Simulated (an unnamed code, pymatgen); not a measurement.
# The cell of Cu₂O by eight functionals, against the measured one

Cuprite (Cu₂O), cubic, space group Pn3̄m (No. 224), a = 4.269 Å, as measured (doi:10.1107/S0108767389012596). The cell and the atoms were relaxed at zero pressure with eight functionals in the unnamed code.

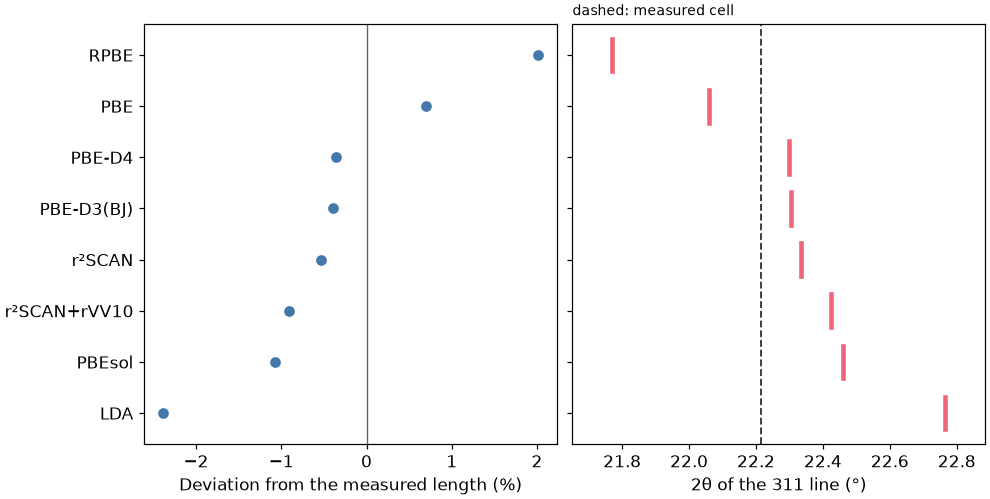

PBE-D3(BJ) and PBE-D4 come closest to the measured volume (−1.2 % and −1.1 %); LDA gives the smallest cell (−7.0 %) and RPBE the largest (+6.2 %). LDA, PBEsol and PBE follow in their usual order: LDA binds most strongly, PBE least. The dispersion correction in PBE-D3(BJ) makes the cell's volume 3.2 % smaller than with PBE alone. In a powder pattern that matters: with X-rays of 0.4959 Å the (311) line stands at 22.22° for the measured cell and between 21.77° and 22.77° for the computed ones, a smaller cell giving the larger angle. The computed cells leave out thermal expansion and zero-point motion, which usually make a real cell slightly larger; the temperature of the measurement isn't recorded.

| functional | a (Å) | volume (%) |
| --- | --- | --- |
| measured | 4.269 |  |
| LDA | 4.167 | −7.0 |
| PBEsol | 4.223 | −3.2 |
| r²SCAN+rVV10 | 4.229 | −2.7 |
| r²SCAN | 4.246 | −1.6 |
| PBE-D3(BJ) | 4.252 | −1.2 |
| PBE-D4 | 4.253 | −1.1 |
| PBE | 4.298 | +2.1 |
| RPBE | 4.355 | +6.2 |

Measured cost of the runs behind these results (Cu2O), all on 8 threads of Arm Neoverse V1, shared host:

| program | run | level | atoms | k-mesh | cutoff | wall time |
| --- | --- | --- | --- | --- | --- | --- |
| pymatgen | X-ray powder pattern | – | – | – | – | 1.6 s |
| unnamed code | cell relaxation | PBE, spin-polarised | 6 | 6×6×6 | 420 eV | 13 s |
| unnamed code | cell relaxation | LDA, spin-polarised | 6 | 6×6×6 | 420 eV | 11 s |
| unnamed code | cell relaxation | PBEsol, spin-polarised | 6 | 6×6×6 | 420 eV | 11 s |
| unnamed code | cell relaxation | PBE-D3(BJ), spin-polarised | 6 | 6×6×6 | 420 eV | 9.6 s |
| unnamed code | cell relaxation | PBE-D4, spin-polarised | 6 | 6×6×6 | 420 eV | 10 s |
| unnamed code | cell relaxation | RPBE, spin-polarised | 6 | 6×6×6 | 420 eV | 13 s |
| unnamed code | cell relaxation | r2SCAN, spin-polarised | 6 | 6×6×6 | 500 eV | 17 s |
| unnamed code | cell relaxation | r2SCAN+rVV10, spin-polarised | 6 | 6×6×6 | 500 eV | 23 s |
